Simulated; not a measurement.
# Where C_Li puts its levels in the gap of LiF (Fm-3m)

Charge states of C_Li in LiF (Fm-3m), set against the band edges. Model: a cell of 54 host atoms with 1 Li taken out and 1 C put in.

Main program and level: unnamed code; place-levels on PBEsol runs: charge-transition levels and formation energies with image-charge correction and potential alignment at the atomic sites; PAW set soft_1.

## (1) Set-up

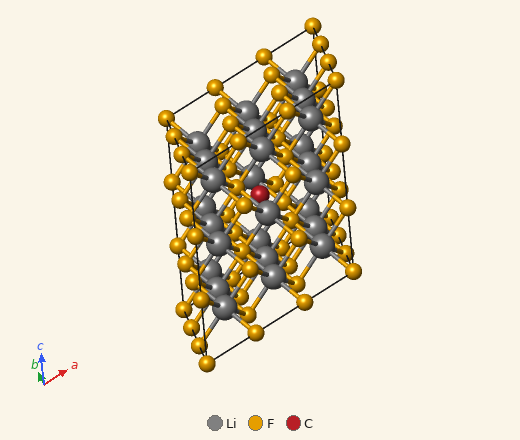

The starting structure, seen slightly off an axis (lithium grey, fluorine orange, carbon red). Bonds to atoms that aren't drawn are left out. Some periodic images of atoms are drawn too.

The cell holds 54 atoms: 26 Li, 27 F and 1 C. Its edges and angles: a = 8.499 Å, b = 8.499 Å, c = 8.499 Å, α = 60.0°, β = 60.0°, γ = 60.0°. It derives from LiF (space group Fm-3m). Nearest the centre at fractional (0.667, 0.667, 0.333): C51 at 0.00 Å, F28 at 2.00 Å, F34 at 2.00 Å, F32 at 2.00 Å, F44 at 2.00 Å, F46 at 2.00 Å, F50 at 2.00 Å, Li13 at 2.83 Å.

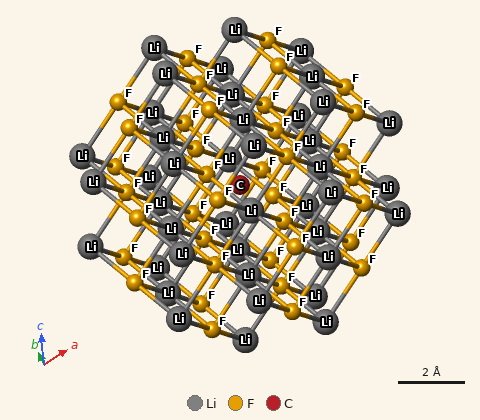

The atoms within 5 Å of the centre.

As a file:

```xyz
54
Lattice="0.0000 6.0099 6.0099 6.0099 0.0000 6.0099 6.0099 6.0099 0.0000" Properties=species:S:1:pos:R:3 pbc="T T T"
Li    0.0000    0.0000    0.0000
F     2.0033    2.0033    2.0033
Li    2.0033    2.0033    0.0000
F     4.0066    4.0066    2.0033
Li    4.0066    4.0066    0.0000
F     6.0099    6.0099    2.0033
Li    2.0033    0.0000    2.0033
F     4.0066    2.0033    4.0066
Li    4.0066    2.0033    2.0033
F     6.0099    4.0066    4.0066
Li    6.0099    4.0066    2.0033
F     8.0132    6.0099    4.0066
Li    4.0066    0.0000    4.0066
F     6.0099    2.0033    6.0099
Li    6.0099    2.0033    4.0066
F     8.0132    4.0066    6.0099
Li    8.0132    4.0066    4.0066
F    10.0165    6.0099    6.0099
Li    0.0000    2.0033    2.0033
F     2.0033    4.0066    4.0066
Li    2.0033    4.0066    2.0033
F     4.0066    6.0099    4.0066
Li    4.0066    6.0099    2.0033
F     6.0099    8.0132    4.0066
Li    2.0033    2.0033    4.0066
F     4.0066    4.0066    6.0099
Li    4.0066    4.0066    4.0066
F     6.0099    6.0099    6.0099
Li    6.0099    6.0099    4.0066
F     8.0132    8.0132    6.0099
Li    4.0066    2.0033    6.0099
F     6.0099    4.0066    8.0132
Li    6.0099    4.0066    6.0099
F     8.0132    6.0099    8.0132
Li    8.0132    6.0099    6.0099
F    10.0165    8.0132    8.0132
Li    0.0000    4.0066    4.0066
F     2.0033    6.0099    6.0099
Li    2.0033    6.0099    4.0066
F     4.0066    8.0132    6.0099
Li    4.0066    8.0132    4.0066
F     6.0099   10.0165    6.0099
Li    2.0033    4.0066    6.0099
F     4.0066    6.0099    8.0132
Li    4.0066    6.0099    6.0099
F     6.0099    8.0132    8.0132
Li    6.0099    8.0132    6.0099
F     8.0132   10.0165    8.0132
Li    4.0066    4.0066    8.0132
F     6.0099    6.0099   10.0165
C     6.0099    6.0099    8.0132
F     8.0132    8.0132   10.0165
Li    8.0132    8.0132    8.0132
F    10.0165   10.0165   10.0165
```

Screening for the image-charge correction: ε∞ = 2.09, ε0 = 9.46, from a response run on this crystal (DFPT, PBEsol) at that run's own cell.

The cell's shortest repeat is 8.5 Å.

## (2) Charge states

Levels follow from differences of total energies between charge states, each relaxed by itself.

Each atom starts 0.05 Å or so off its site in a random direction: a symmetric start keeps its symmetry, and would miss off-centre moves and Jahn–Teller distortions. Forces are taken at one point at (¼, ¼, ¼). The cell holds 1 electron more than the neutral one, with a uniform background that keeps it neutral on the whole.

The sampling was tested on the host first: at the k-points planned (1x1x1 shifted 0.25 0.25 0.25) its energy lies 0.006 eV an atom from the dense-mesh value, under the bound of 0.02 eV set for this test; that bounds the host's error, not the defect's.

One of the inputs; charge, spin and start change from state to state.

Input file qm1.relax_smeared/input.yaml:

```yaml
crystal:
  lattice:
    - [0.0, 2.00329385, 2.00329385]
    - [2.00329385, 0.0, 2.00329385]
    - [2.00329385, 2.00329385, 0.0]
  atoms:
    - { symbol: Li, position: [0.0, 0.0, 0.0] }
    - { symbol: F, position: [0.5, 0.5, 0.5] }
  supercell: [3, 3, 3]
  defects: [{ substitution: { at: 50, symbol: C } }]
total_charge: -1
basis:
  ecutwfc: 420
  xc_grid: 2
hamiltonian:
  xc: pbesol
  pseudopotentials: { kind: paw, paw: { folder: soft_1 }, xc_functional: pbe }
kpoints:
  mp_grid: { grid: [1, 1, 1], shift: [0.25, 0.25, 0.25] }
scf:
  occupations: { method: fermi_dirac, width: 0.01 }
  max_iter: 60
output:
  forces: true
  charged_corrections: { epsilon: 2.09, static_epsilon: 9.46 }
relax:
  f_tol: 0.02
  max_steps: 80
  random_displacement: { amplitude: 0.05, seed: 1831 }
checkpoint:
  write: "../qm1.relax_smeared.run"
  compress: false
  write_wavefunctions: true
  write_every: 100000
```

Run with:

```
dft run input.yaml --threads 4 --pin off --max-ram 7536MiB --backend cpu --events-out ev --progress --plain --runs-dir out
```

The relaxed structure is kept and the sampling changed to a 2×2×2 shifted mesh.

The run of this state that the levels use, under PBEsol:

Input file qm1.point/input.yaml:

```yaml
crystal:
  checkpoint: "../qm1.relax_smeared.run"
  host: checkpoint
total_charge: -1
basis:
  ecutwfc: 420
  xc_grid: 2
hamiltonian:
  xc: pbesol
  pseudopotentials: { kind: paw, paw: { folder: soft_1 }, xc_functional: pbe }
kpoints:
  mp_grid: { grid: [2, 2, 2], shift: [0.5, 0.5, 0.5] }
scf:
  occupations: { method: fermi_dirac, width: 0.01 }
  max_iter: 60
output:
  forces: true
  eigenvalues: true
  charged_corrections:
    epsilon: 2.09
    static_epsilon: 9.46
    defect_position: [0.666667, 0.666667, 0.333333]
  eigenstates: { localisation: true }
  populations: true
  band_densities: [{ bands: [v1, v1] }, { bands: [c1, c1] }]
  write_density: true
  write_potential: true
  volumetric_format: npy
checkpoint:
  read: "../qm1.relax_smeared.run"
  write: "../qm1.point.run"
  compress: false
  write_wavefunctions: false
  write_every: 100000
```

Run with:

```
dft run input.yaml --threads 4 --pin off --max-ram 7536MiB --backend cpu --events-out ev --progress --plain --runs-dir out
```

Relaxations under PBEsol at one point at (¼, ¼, ¼); times on 4 threads of Arm Neoverse V1, shared host:

```csv
charge,moment (μB),occupations,outcome,steps,largest displacement against the far atoms (Å),time
−1,0,fixed,not converged,-,-,14 s
−1,0,fermi-dirac,converged,15,0.77,61 s
0,1,fixed,converged,27,0.60,3.2 min
+1,0,fixed,converged,12,0.44,47 s
+2,1,fixed,converged,10,0.45,97 s
−1,2,fixed,converged,19,1.30,2.1 min
```

Single points under PBEsol at a 2×2×2 shifted mesh; times on 4 threads of Arm Neoverse V1, shared host:

| charge | moment (μB) | occupations | outcome | time |
| --- | --- | --- | --- | --- |
| −1 | 0 | fermi-dirac | converged | 28 s |
| 0 | 1 | fermi-dirac | converged | 55 s |
| +1 | 0 | fermi-dirac | converged | 28 s |
| +2 | 1 | fermi-dirac | converged | 52 s |
| −1 | 2 | fermi-dirac | converged | 57 s |

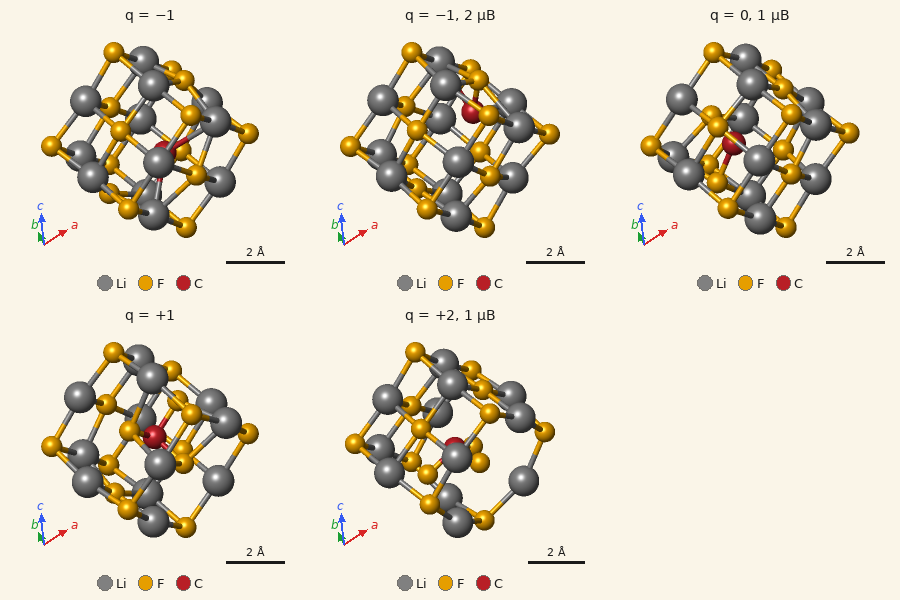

The structures near the centre after relaxation with PBEsol, by charge.

Distances (Å) from C51 to the nearest atoms after relaxation with PBEsol:

```csv
charge,moment (μB),1.,2.,3.,4.,5.,6.
−1,0,F 1.58,Li 2.22,F 2.23,F 2.24,Li 2.25,Li 2.48
−1,2,F 1.46,Li 2.03,Li 2.21,Li 2.22,F 2.35,F 2.61
0,1,F 1.55,F 1.56,F 2.39,F 2.50,Li 2.51,Li 2.55
+1,0,F 1.50,F 1.50,F 1.50,F 2.50,F 2.50,F 2.50
+2,1,F 1.35,F 1.35,F 1.35,F 2.37,F 2.37,F 2.38
```

## (3) place-levels, PBEsol

A charged cell interacts with its images and the background, and its potential has another zero than the host's. place-levels removes the first by a point-charge model, screened by the static dielectric constant since the ions have relaxed around the charge, and the second by comparing potentials at atoms far from the defect.

The host is a run of the defect-free crystal in the same cutoffs, grids and k-points, so that basis and sampling errors cancel in part in the differences. The host is run in a cell of 2 atoms on a matching mesh. Its band edges are searched through the zone by a band path, so the gap is smaller than, or equal to, that on the mesh. Chemical potentials are energies per atom of Li (bcc) and C (diamond), run with the same functional and cutoff. Carbon is taken as diamond, which semilocal functionals can put about 0.1 eV an atom over graphite.

Input file levels.point.yaml:

```yaml
host:
  run: host.point.run
states: [qm1.point.run, q0_M1.point.run, qp1.point.run, qp2_M1.point.run, qm1_M2.point.run]
geometry_from:
  qm1.point.run: qm1.relax_smeared.run
  q0_M1.point.run: q0_M1.relax.run
  qp1.point.run: qp1.relax.run
  qp2_M1.point.run: qp2_M1.relax.run
  qm1_M2.point.run: qm1_M2.relax.run
chemical_potentials:
  Li:
    energy: -202.997011
    dataset: <sha256 of the dataset>
  C:
    energy: -246.668769
    dataset: "<sha256 of the dataset>"
epsilon: 2.09
static_epsilon: 9.46
vertical:
  - { from: qm1.point.run, to: qm1.point_neutral.run }
  - { from: qp1.point.run, to: qp1.point_neutral.run }
  - { from: qp2_M1.point.run, to: qp2_M1.point_neutral.run }
  - { from: qm1_M2.point.run, to: qm1_M2.point_neutral.run }
```

Run with:

```
dft place-levels levels.point.yaml -- --threads 4 --pin off --max-ram 7536MiB
```

Wall time 0.61 s (4 threads of Arm Neoverse V1, shared host).

Before running: what should come out for the gap of the host, level (plus 2/plus 1) and level (plus 1/0)?

Of the charges placed (−1, 0, +1 and +2), the lowest changes at 2.26 eV (+2/+1), 4.52 eV (+1/0) and 4.95 eV (0/−1) above the valence top, in a gap of 9.06 eV. Charges above +2 and below −1 were not placed, so these runs say nothing of levels that involve them. States placed: +2 at 1 μB; +1 at 0 μB; 0 at 1 μB; −1 at 2 μB and 0 μB. Other spin states or structures, where not listed, weren't placed.

| Property | Result |
| --- | --- |
| gap of the host | 9.06 eV (PBEsol) |
| level (plus 2/plus 1) | 2.26 eV above the valence top |
| level (plus 1/0) | 4.52 eV above the valence top |
| level (0/minus 1) | 4.95 eV above the valence top |
| lowest of the charges placed, just above the valence top (0.02 eV) | +2 |
| lowest of the charges placed, just below the conduction bottom (0.02 eV) | −1 |
| lowest formation energy at mid-gap of the charges run, elemental references | 11.04 eV |

At charge −1 the atom put in ends up to 1.3 Å from its starting place, so the name tells the start alone and the levels can join different sites. C is taken at its element; compounds, which aren't counted here, bound the chemical potentials and would shift these formation energies. The program doubts the alignment of potentials for at least one state, a sign that the cell is small. Limits: the images are only 8.5 Å apart; PBEsol makes the gap too small and tends to spread out bound carriers; where a gas molecule sets a chemical potential or the host's formation energy, its binding is uncorrected.

[Logs are printed without paths, hosts, clocks, repeated set-up lines and the standing remarks that a program may print on its own settings, such as how far it seeks lower states.]

[Hosts, paths, dates, database ids (printed as entryN), source tags and the programs' standing remarks are cut or masked in the printed files.]

[Where a table of states has a column of steps, it counts the stored structures, which are thinned; the runs took as many ionic steps or more.]

[A defect's name tells the site on which it was built; relaxed atoms can leave that site.]

[For some hosts the program warned that the k-mesh of the response run may be too coarse for force constants and the static dielectric constant; such warnings are not shown here.]
